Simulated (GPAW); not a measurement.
System: NbRu, space group Pm-3m (No. 221).

Structure:
```xyz
2
Lattice="3.1840 0.0000 0.0000 0.0000 3.1840 0.0000 0.0000 0.0000 3.1840" Properties=species:S:1:pos:R:3 pbc="T T T"
Ru    1.5920    1.5920    1.5920
Nb    0.0000    0.0000    0.0000
```

Computed with GPAW 26.7.0: PAW DFT in plane waves, on a grid or in atomic orbitals, no spin polarisation; energies at scaled volumes of the given cell, shape and fractions fixed, counted from the fit's minimum, third-order Birch-Murnaghan fit. Level: PBE.

- k mesh: 8×8×8
- occupations: Fermi–Dirac
- smearing width: 0.05 eV
- potentials: GPAW PAW data sets (gpaw data 1.2.1)
- wave cutoff: 600 eV
- program settings: basis pw

Describe the result: the energy against volume. The volume takes the values 15.17, 15.49, 15.82, 16.14, 16.46, 16.79, 17.11 Å³/atom.

A third-order Birch–Murnaghan fit gives V0 = 15.95 Å³/atom, B0 = 230 GPa and B′ = 4.2. The energy is 29.81 meV/atom at volume 15.17 Å³/atom and 53.46 meV/atom at 17.11 Å³/atom; the lowest computed point is at volume 15.82 Å³/atom (0.81 meV/atom), and no other minimum shows.

```json
{"volume (Å³/atom)": "15.17", "energy (meV/atom)": "29.81"}
{"volume (Å³/atom)": "15.49", "energy (meV/atom)": "9.85"}
{"volume (Å³/atom)": "15.82", "energy (meV/atom)": "0.81"}
{"volume (Å³/atom)": "16.14", "energy (meV/atom)": "1.60"}
{"volume (Å³/atom)": "16.46", "energy (meV/atom)": "11.18"}
{"volume (Å³/atom)": "16.79", "energy (meV/atom)": "28.76"}
{"volume (Å³/atom)": "17.11", "energy (meV/atom)": "53.46"}
```

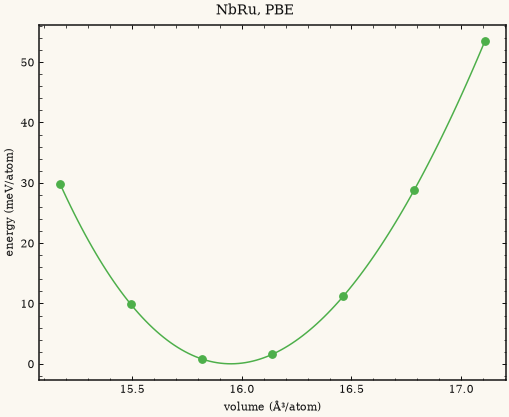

Timing: the PBE equation of state behind this (2 atoms in its input) took 2.5 min on one thread of Arm Neoverse V1. The host was shared, so the time is rough.
